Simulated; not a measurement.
**La$_{2}$ZnNiO$_{6}$: geometry relaxation (part 1 of 3)**

La$_{2}$ZnNiO$_{6}$ (10 atoms in the cell), computed with DFT PBEsol+U, scalar-relativistic, plane waves, PAW, Ueff = 7 eV on Ni d, spin-polarised.

The structure derives from a Materials Project entry. Figures and captions count atoms from 1; the log counts them from 0 in places.

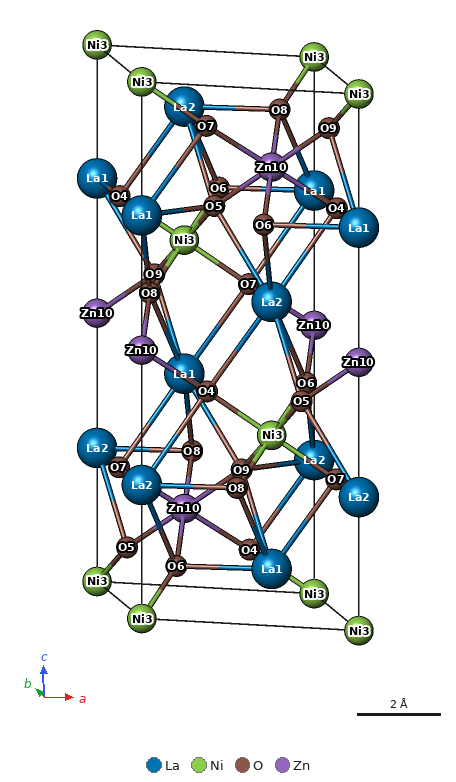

The input geometry (ball-and-stick view of the cell 3 times as large as that of the calculation, set on its symmetry axes, seen slightly off an axis; atoms are numbered from 1 in the order of the input). An atom can appear more than once, as a periodic image.

**Input file**
```yaml
crystal:
  lattice:
    - [2.77952424, 1.60475907, 4.39782181]
    - [-2.77952424, 1.60475907, 4.39782181]
    - [0.0, -3.20951813, 4.39782181]
  atoms:
    - { symbol: La, position: [0.75111, 0.75111, 0.75111] }
    - { symbol: La, position: [0.24889, 0.24889, 0.24889] }
    - { symbol: Ni, position: [0.0, 0.0, 0.0], spin: 0.78 }
    - { symbol: O, position: [0.76482, 0.305696, 0.172962], spin: -0.12 }
    - { symbol: O, position: [0.172962, 0.76482, 0.305696], spin: -0.12 }
    - { symbol: O, position: [0.305696, 0.172962, 0.76482], spin: -0.12 }
    - { symbol: O, position: [0.23518, 0.694304, 0.827038], spin: -0.12 }
    - { symbol: O, position: [0.694304, 0.827038, 0.23518], spin: -0.12 }
    - { symbol: O, position: [0.827038, 0.23518, 0.694304], spin: -0.12 }
    - { symbol: Zn, position: [0.5, 0.5, 0.5] }
basis:
  ecutwfc: 420
kpoints:
  mp_grid: { grid: [9, 9, 9] }
hamiltonian:
  xc: pbesol
  hubbard: { sites: [{ species: Ni, l: d, u_eff: 7.0 }] }
scf:
  occupations: { method: gaussian, width: 0.02 }
  lower_state_search: "off"
output:
  forces: true
  stress: true
  eigenvalues: true
  populations: true
magnetization:
  spin_polarized: true
relax:
  adjacent_minimum: "off"
  f_tol: 0.005
  max_steps: 80
  cell: { stress_tol: 0.05 }
```

Hardware: 8 threads of Arm Neoverse V1, 24 GiB of memory available, shared host.

Command:
```bash
dft run input.yaml --threads 8 --pin off --max-ram 14336MiB --backend cpu --events-out ev --progress --plain --runs-dir out
```

**What the program printed**
```
La: projections on atomic orbitals take those of the free atom [Kr 4d10] 4f0 5s2 5p6 5d1 6s2, of charge +0.00 (hamiltonian.pseudopotentials.projection_atoms); the dataset's partial waves leave at most 1.9e-5 of an orbital's norm unspanned inside its sphere
Ni: projections on atomic orbitals take those of the free atom [Ne] 3s2 3p6 3d8 4s2, of charge +0.00 (hamiltonian.pseudopotentials.projection_atoms); the dataset's partial waves leave at most 1.6e-6 of an orbital's norm unspanned inside its sphere
O: projections on atomic orbitals take those of the free atom [He] 2s2 2p4, of charge +0.00 (hamiltonian.pseudopotentials.projection_atoms); the dataset's partial waves leave at most 1.9e-8 of an orbital's norm unspanned inside its sphere
Zn: projections on atomic orbitals take those of the free atom [Ar] 3d10 4s2, of charge +0.00 (hamiltonian.pseudopotentials.projection_atoms); the dataset's partial waves leave at most 6.8e-7 of an orbital's norm unspanned inside its sphere
Engine: dft, aarch64-unknown-linux-gnu
Pseudopotentials: kind: paw
Pseudopotential: La, paw, valence charge 11, recommended cutoff 420 eV (normal), La.paw
Pseudopotential: Ni, paw, valence charge 18, recommended cutoff 420 eV (normal), Ni.paw
Pseudopotential: O, paw, valence charge 6, recommended cutoff 420 eV (normal), O.paw
Pseudopotential: Zn, paw, valence charge 12, recommended cutoff 420 eV (normal), Zn.paw
Functional definition: PBEsol
  exchange = pbesol_x
  correlation = pbesol_c
Crystal: 10 atoms, lattice volume = 117.698 Å³
Basis set: ecut = 420 eV, 2295 PW (Γ), exchange–correlation on 80×80×80 points (8 copies of the dense FFT grid, shifted against one another)
Bands: 55, of which v1, the nominal top of the filled ones, is band 44 counted from 1 (43 counted from 0)
Symmetry: 6 space group operations
Space group: R-3 (ITA 148), of the structure as read, at distance tolerance 4.9e-5 Å
Magnetic group: BNS 148.17 (UNI 1247), of the structure as read, at distance tolerance 4.9e-5 Å
k-points: 125 of 729
Non-local potential: La, projectors of the file, l = 0: 3, l = 1: 2, l = 2: 2, l = 3: 3
Non-local potential: Ni, projectors of the file, l = 0: 3, l = 1: 2, l = 2: 3, l = 3: 1
Non-local potential: O, projectors of the file, l = 0: 2, l = 1: 2, l = 2: 1
Non-local potential: Zn, projectors of the file, l = 0: 2, l = 1: 2, l = 2: 3, l = 3: 1
PAW form: soft (Blöchl's): semilocal exchange-correlation on the pseudo side does not see the compensation charge
PAW frozen core: La, regenerated for the run's functional, and the local potential with it (the file was generated under x = pbe(κ = 0.804, μ = 0.2195149727645171), c = pbe(β = 0.06672455060314922))
PAW frozen core: Ni, regenerated for the run's functional, and the local potential with it (the file was generated under x = pbe(κ = 0.804, μ = 0.2195149727645171), c = pbe(β = 0.06672455060314922))
PAW frozen core: O, regenerated for the run's functional, and the local potential with it (the file was generated under x = pbe(κ = 0.804, μ = 0.2195149727645171), c = pbe(β = 0.06672455060314922))
PAW frozen core: Zn, regenerated for the run's functional, and the local potential with it (the file was generated under x = pbe(κ = 0.804, μ = 0.2195149727645171), c = pbe(β = 0.06672455060314922))
PAW one-centre angular grid: La, 590 points (default); XC on 64 Gauss nodes
PAW one-centre angular grid: Ni, 590 points (default); XC on 64 Gauss nodes
PAW one-centre angular grid: O, 110 points (default); XC on 64 Gauss nodes
PAW one-centre angular grid: Zn, 590 points (default); XC on 64 Gauss nodes
Initial density: superposition of atomic densities (chi_scale 0.1, normalization cell, long waves kept (reshape's long-wave potential 0.00 eV rms))
Starting moments: Σ|m| = 1.5 μB on 7 of 10 sites
Initial wavefunctions: pseudopotential atomic-orbital guess
Functional: x = pbesol(κ = 0.804, μ = 0.12345679012345678), c = pbesol(β = 0.046)
SCF iter   1: F=—  HF=-24780.265220 eV  |F-HF|=—  |Δ(HF+E_count)|=         —  Δρ=1.03e-1 (↑6.62e-2 ↓1.03e-1)  dr2=2.73e1  dr2_m=5.04e-1  M=0.000 μB ∫|m|=0.604 μB  β_m=0.30  ethr=3.10e-3  ⟨swp⟩=4.8  Hψ=43991  notcnv=0
preconditioner: auto → Kerker (q_TF=auto, 2.599 Å⁻¹)  [metal: Δε(μ)=0.002 eV  Ē_g=9.669 eV  σ=0.020 eV  W_gap=0.05  n_scr=26 (ndim 8)  ℏωp=29.8 eV  f_vac=0.000  D(μ)=2.05/eV (n_scr^D=14)]
spin=Collinear: Kerker preconditioning applied to the charge; magnetization (m = ρ↑ − ρ↓) channel mixes plain (no charge-response kernel on spin).
SCF iter   2: F=—  HF=-24777.676404 eV  |F-HF|=—  |Δ(HF+E_count)|=    2.59e0  Δρ=5.07e-2 (↑5.07e-2 ↓3.62e-2)  dr2=4.41e0  dr2_m=1.63e-1  M=0.000 μB ∫|m|=0.685 μB  β_m=0.30  ethr=3.10e-3  ⟨swp⟩=4.6  Hψ=31248  notcnv=0  defer=1083
preconditioner: auto → Resta (q_TF=auto, 2.599 Å⁻¹)  ε∞=9.6  [insulator: Δε(μ)=0.835 eV  Ē_g=10.186 eV  σ=0.020 eV  W_gap=1.00  n_scr=26 (ndim 8)  ℏωp=29.8 eV  f_vac=0.000  D(μ)=0.00/eV (n_scr^D=0)  ε∞_Penn≈9.6]
spin=Collinear: Resta preconditioning applied to the charge; magnetization (m = ρ↑ − ρ↓) channel mixes plain (no charge-response kernel on spin).
SCF iter   3: F=—  HF=-24777.644116 eV  |F-HF|=—  |Δ(HF+E_count)|=   3.23e-2  Δρ=2.21e-2 (↑2.11e-2 ↓2.21e-2)  dr2=1.16e0  dr2_m=7.61e-2  M=0.000 μB ∫|m|=0.690 μB  β_m=0.30  ethr=3.10e-3  ⟨swp⟩=3.0  Hψ=28952  notcnv=0  defer=1087
SCF iter   4: F=—  HF=-24777.671752 eV  |F-HF|=—  |Δ(HF+E_count)|=   2.76e-2  Δρ=1.08e-2 (↑8.68e-3 ↓1.08e-2)  dr2=2.71e-1  dr2_m=3.37e-2  M=0.000 μB ∫|m|=0.697 μB  β_m=0.30  ethr=1.32e-3  ⟨swp⟩=3.3  Hψ=21304  notcnv=0  defer=1091
SCF iter   5: F=—  HF=-24777.775488 eV  |F-HF|=—  |Δ(HF+E_count)|=   1.04e-1  Δρ=1.14e-2 (↑1.14e-2 ↓5.62e-3)  dr2=2.67e-1  dr2_m=1.65e-2  M=0.000 μB ∫|m|=0.696 μB  β_m=1.00  ethr=3.08e-4  ⟨swp⟩=4.2  Hψ=28185  notcnv=0  defer=1175
SCF iter   6: F=—  HF=-24777.843805 eV  |F-HF|=—  |Δ(HF+E_count)|=   6.83e-2  Δρ=3.19e-3 (↑2.61e-3 ↓3.19e-3)  dr2=4.25e-2  dr2_m=1.99e-4  M=0.000 μB ∫|m|=0.701 μB  β_m=0.30  ethr=3.03e-4  ⟨swp⟩=2.3  Hψ=19192  notcnv=0  defer=1210
SCF iter   7: F=—  HF=-24777.884970 eV  |F-HF|=—  |Δ(HF+E_count)|=   4.12e-2  Δρ=6.52e-3 (↑6.52e-3 ↓5.17e-3)  dr2=1.08e-1  dr2_m=5.80e-4  M=0.000 μB ∫|m|=0.714 μB  β_m=1.00  ethr=4.83e-5  ⟨swp⟩=3.6  Hψ=24377  notcnv=0  defer=1186
SCF iter   8: F=—  HF=-24777.892428 eV  |F-HF|=—  |Δ(HF+E_count)|=   7.46e-3  Δρ=1.78e-3 (↑1.38e-3 ↓1.78e-3)  dr2=1.12e-2  dr2_m=8.96e-5  M=0.000 μB ∫|m|=0.721 μB  β_m=1.00  ethr=4.83e-5  ⟨swp⟩=3.3  Hψ=27425  notcnv=0  defer=1181
SCF iter   9: F=—  HF=-24777.906664 eV  |F-HF|=—  |Δ(HF+E_count)|=   1.42e-2  Δρ=2.45e-3 (↑1.88e-3 ↓2.45e-3)  dr2=2.11e-2  dr2_m=9.53e-5  M=0.000 μB ∫|m|=0.732 μB  β_m=1.00  ethr=1.28e-5  ⟨swp⟩=2.0  Hψ=13081  notcnv=0  defer=1181
SCF iter  10: F=—  HF=-24777.916374 eV  |F-HF|=—  |Δ(HF+E_count)|=   9.71e-3  Δρ=3.50e-3 (↑2.96e-3 ↓3.50e-3)  dr2=4.57e-2  dr2_m=8.26e-5  M=0.000 μB ∫|m|=0.743 μB  β_m=1.00  ethr=1.28e-5  ⟨swp⟩=1.1  Hψ=12594  notcnv=0  defer=1181
SCF iter  11: F=—  HF=-24777.923158 eV  |F-HF|=—  |Δ(HF+E_count)|=   6.78e-3  Δρ=4.52e-3 (↑3.96e-3 ↓4.52e-3)  dr2=7.37e-2  dr2_m=8.92e-5  M=0.000 μB ∫|m|=0.754 μB  β_m=1.00  ethr=1.28e-5  ⟨swp⟩=2.2  Hψ=13852  notcnv=0  defer=1181
SCF iter  12: F=—  HF=-24777.924804 eV  |F-HF|=—  |Δ(HF+E_count)|=   1.65e-3  Δρ=4.57e-3 (↑3.92e-3 ↓4.57e-3)  dr2=7.24e-2  dr2_m=1.16e-4  M=0.000 μB ∫|m|=0.766 μB  β_m=1.00  ethr=1.28e-5  ⟨swp⟩=2.0  Hψ=13249  notcnv=0  defer=1181
SCF iter  13: F=—  HF=-24777.927415 eV  |F-HF|=—  |Δ(HF+E_count)|=   2.61e-3  Δρ=5.11e-3 (↑4.50e-3 ↓5.11e-3)  dr2=9.26e-2  dr2_m=1.01e-4  M=0.000 μB ∫|m|=0.778 μB  β_m=1.00  ethr=1.28e-5  ⟨swp⟩=1.0  Hψ=13234  notcnv=0  defer=1181
SCF iter  14: F=—  HF=-24777.928921 eV  |F-HF|=—  |Δ(HF+E_count)|=   1.51e-3  Δρ=5.52e-3 (↑4.89e-3 ↓5.52e-3)  dr2=1.09e-1  dr2_m=1.08e-4  M=0.000 μB ∫|m|=0.790 μB  β_m=1.00  ethr=1.28e-5  ⟨swp⟩=1.0  Hψ=12754  notcnv=0  defer=1181
SCF iter  15: F=—  HF=-24777.929725 eV  |F-HF|=—  |Δ(HF+E_count)|=   8.04e-4  Δρ=5.78e-3 (↑5.14e-3 ↓5.78e-3)  dr2=1.20e-1  dr2_m=1.10e-4  M=0.000 μB ∫|m|=0.802 μB  β_m=1.00  ethr=1.28e-5  ⟨swp⟩=1.0  Hψ=12768  notcnv=0  defer=1181
SCF iter  16: F=—  HF=-24777.937074 eV  |F-HF|=—  |Δ(HF+E_count)|=   7.35e-3  Δρ=7.31e-3 (↑6.84e-3 ↓7.31e-3)  dr2=2.00e-1  dr2_m=6.58e-5  M=0.000 μB ∫|m|=0.812 μB  β_m=0.30  ethr=1.28e-5  ⟨swp⟩=2.4  Hψ=13340  notcnv=0  defer=1181
Mixer restart at iter 16: flushing history
spin-set hold released at iteration 16 (site moments' squared step at or under half its running peak, from the soft ceiling on): the magnetisation degrees of freedom join the quasi-Newton model from the next iteration; the mixer history was flushed
SCF iter  17: F=—  HF=-24777.923703 eV  |F-HF|=—  |Δ(HF+E_count)|=   1.34e-2  Δρ=5.21e-3 (↑5.21e-3 ↓3.08e-3)  dr2=4.50e-2  dr2_m=1.30e-3  M=0.000 μB ∫|m|=0.840 μB  β_m=0.25  ethr=1.28e-5  ⟨swp⟩=3.6  Hψ=26099  notcnv=0  defer=1181
SCF iter  18: F=—  HF=-24777.918869 eV  |F-HF|=—  |Δ(HF+E_count)|=   4.83e-3  Δρ=1.19e-3 (↑1.19e-3 ↓9.06e-4)  dr2=1.25e-3  dr2_m=8.89e-4  M=0.000 μB ∫|m|=0.842 μB  β_m=0.41  ethr=1.28e-5  ⟨swp⟩=3.0  Hψ=28420  notcnv=0  defer=1181
SCF iter  19: F=—  HF=-24777.921833 eV  |F-HF|=—  |Δ(HF+E_count)|=   2.96e-3  Δρ=2.24e-3 (↑2.24e-3 ↓2.45e-4)  dr2=3.34e-3  dr2_m=1.46e-3  M=0.000 μB ∫|m|=0.889 μB  β_m=0.21  ethr=1.42e-6  ⟨swp⟩=2.0  Hψ=23981  notcnv=0  defer=1181
SCF iter  20: F=—  HF=-24777.922677 eV  |F-HF|=—  |Δ(HF+E_count)|=   8.44e-4  Δρ=1.37e-3 (↑8.32e-4 ↓1.37e-3)  dr2=5.73e-4  dr2_m=1.26e-3  M=0.000 μB ∫|m|=0.917 μB  β_m=0.52  ethr=1.42e-6  ⟨swp⟩=2.3  Hψ=24080  notcnv=0  defer=1181
SCF iter  21: F=—  HF=-24777.925302 eV  |F-HF|=—  |Δ(HF+E_count)|=   2.62e-3  Δρ=1.87e-3 (↑3.36e-4 ↓1.87e-3)  dr2=2.15e-3  dr2_m=1.30e-3  M=0.000 μB ∫|m|=0.997 μB  β_m=0.30  ethr=6.51e-7  ⟨swp⟩=2.4  Hψ=24175  notcnv=0  defer=1181
SCF iter  22: F=—  HF=-24777.927595 eV  |F-HF|=—  |Δ(HF+E_count)|=   2.29e-3  Δρ=1.86e-3 (↑2.85e-4 ↓1.86e-3)  dr2=2.23e-3  dr2_m=1.21e-3  M=0.000 μB ∫|m|=1.082 μB  β_m=0.43  ethr=6.51e-7  ⟨swp⟩=2.3  Hψ=21151  notcnv=0  defer=1181
SCF iter  23: F=—  HF=-24777.930469 eV  |F-HF|=—  |Δ(HF+E_count)|=   2.87e-3  Δρ=2.28e-3 (↑5.00e-4 ↓2.28e-3)  dr2=6.25e-3  dr2_m=9.06e-4  M=0.000 μB ∫|m|=1.186 μB  β_m=0.44  ethr=6.51e-7  ⟨swp⟩=2.5  Hψ=23494  notcnv=0  defer=1181
SCF iter  24: F=—  HF=-24777.934141 eV  |F-HF|=—  |Δ(HF+E_count)|=   3.67e-3  Δρ=1.58e-3 (↑5.36e-4 ↓1.58e-3)  dr2=2.95e-3  dr2_m=3.73e-4  M=0.000 μB ∫|m|=1.345 μB  β_m=0.47  ethr=6.51e-7  ⟨swp⟩=2.6  Hψ=25186  notcnv=0  defer=1181
SCF iter  25: F=—  HF=-24777.936558 eV  |F-HF|=—  |Δ(HF+E_count)|=   2.42e-3  Δρ=8.34e-4 (↑8.34e-4 ↓6.90e-4)  dr2=1.71e-3  dr2_m=1.20e-5  M=0.000 μB ∫|m|=1.557 μB  β_m=0.99  ethr=6.51e-7  ⟨swp⟩=3.2  Hψ=29176  notcnv=0  defer=1181
SCF iter  26: F=—  HF=-24777.936023 eV  |F-HF|=—  |Δ(HF+E_count)|=   5.35e-4  Δρ=3.77e-4 (↑3.46e-4 ↓3.77e-4)  dr2=1.85e-5  dr2_m=1.34e-4  M=0.000 μB ∫|m|=1.464 μB  β_m=0.91  ethr=6.51e-7  ⟨swp⟩=2.5  Hψ=23092  notcnv=0  defer=1181
SCF iter  27: F=—  HF=-24777.936266 eV  |F-HF|=—  |Δ(HF+E_count)|=   2.43e-4  Δρ=3.05e-4 (↑3.05e-4 ↓2.40e-4)  dr2=9.93e-6  dr2_m=7.80e-5  M=0.000 μB ∫|m|=1.623 μB  β_m=0.95  ethr=2.10e-8  ⟨swp⟩=3.3  Hψ=35401  notcnv=0  defer=1181
SCF iter  28: F=—  HF=-24777.936519 eV  |F-HF|=—  |Δ(HF+E_count)|=   2.53e-4  Δρ=4.01e-5 (↑3.41e-5 ↓4.01e-5)  dr2=2.68e-7  dr2_m=1.33e-6  M=0.000 μB ∫|m|=1.569 μB  β_m=0.83  ethr=1.13e-8  ⟨swp⟩=3.0  Hψ=30112  notcnv=0  defer=1181
SCF iter  29: F=—  HF=-24777.936524 eV  |F-HF|=—  |Δ(HF+E_count)|=   4.84e-6  Δρ=1.90e-5 (↑1.90e-5 ↓4.05e-6)  dr2=3.64e-7  dr2_m=9.47e-8  M=0.000 μB ∫|m|=1.562 μB  β_m=0.72  ethr=3.05e-10  ⟨swp⟩=3.1  Hψ=30448  notcnv=0  defer=1181
iter 30 did not close the SCF: its close was put off until two iterations running show no level that it waits for move by more than its bar (scf_convergence_deferred on its scf_iter line)
SCF iter  30: F=-24777.936524 eV  HF=-24777.936524 eV  |F-HF|=1.93e-9  |Δ(HF+E_count)|=   2.23e-7  Δρ=2.09e-6 (↑2.09e-6 ↓1.10e-6)  dr2=5.61e-9  dr2_m=1.32e-9  M=0.000 μB ∫|m|=1.560 μB  β_m=0.80  ethr=1.14e-10  ⟨swp⟩=14.3  Hψ=78840  notcnv=0
iter 31 did not close the SCF: its close was put off until two iterations running show no level that it waits for move by more than its bar (scf_convergence_deferred on its scf_iter line)
SCF iter  31: F=-24777.936524 eV  HF=-24777.936524 eV  |F-HF|=4.44e-10  |Δ(HF+E_count)|=   4.15e-9  Δρ=1.12e-6 (↑1.12e-6 ↓5.01e-7)  dr2=1.13e-9  dr2_m=4.42e-10  M=0.000 μB ∫|m|=1.560 μB  β_m=0.87  ethr=6.38e-12  ⟨swp⟩=1.5  Hψ=35364  notcnv=0
SCF iter  32: F=-24777.936524 eV  HF=-24777.936524 eV  |F-HF|=4.00e-11  |Δ(HF+E_count)|=   1.56e-9  Δρ=4.90e-7 (↑2.16e-7 ↓4.90e-7)  dr2=2.20e-10  dr2_m=6.89e-11  M=0.000 μB ∫|m|=1.560 μB  ethr=1.28e-12  ⟨swp⟩=1.0  Hψ=37568  notcnv=0
SCF 1 converged in 32 iterations: F = -24777.936524 eV  dr2 = 2.20e-10
  greatest PAW one-centre occupation: 1.001 electrons in one spin orbital (limit 2), on the Ni atom at site 2 (counted from 0), in its partial waves of l = 1
relax step   1: F+E_penalty+E_count = -24777.93652414 eV  Δ(F+E_penalty+E_count) = +0.000e0 eV  max|allowed force component| = 3.089e-1 eV/Å  Δτ_max = 0.0000 Å  P = -4.125 GPa  Ω = 117.698 Å³  (32 SCF iters, dr2 threshold 1.00e-7 eV, accepted)
```

Timing: the PBEsol+U cell relaxation behind this (10 atoms in its input) took 3.9 min (wall time) on 8 threads of Arm Neoverse V1. The machine was shared, and the program was a development build.
